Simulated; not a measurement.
# SnAs: vibrational heat capacity

SnAs (space group Fm3̄m, No. 225), with a = 5.714 Å. The phonons behind the curve were computed with PBEsol by linear response on a 4 × 4 × 4 mesh of wavevectors (a plane-wave cutoff of 1143 eV and 12 × 12 × 12 k-points).

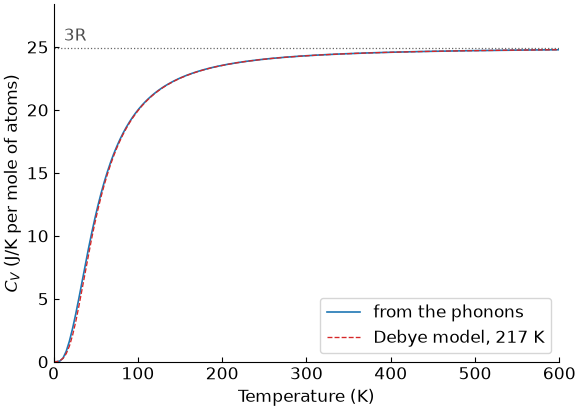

At 300 K the heat capacity is 24.3 J/K per mole of atoms, 97 % of the classical 3R = 24.9. It passes half of the classical value at 53 K. The highest phonon frequency is 164 cm⁻¹, which corresponds to 236 K: far below that temperature the stiffest modes are hardly excited. The dashed line is a Debye model with 217 K, taken from the second moment of the spectrum. It departs most near 30 K, where it is 0.6 J/K lower than the sum over the computed modes. All of this is harmonic, at constant volume.

Measured cost: 17 min on 8 threads of Intel Xeon at 2.70GHz, shared host (DFPT phonons and electron-phonon coupling, PBEsol, SnAs, 2 atoms, k-mesh 12×12×12, cutoff 1142.9 eV, q-mesh 4×4×4).
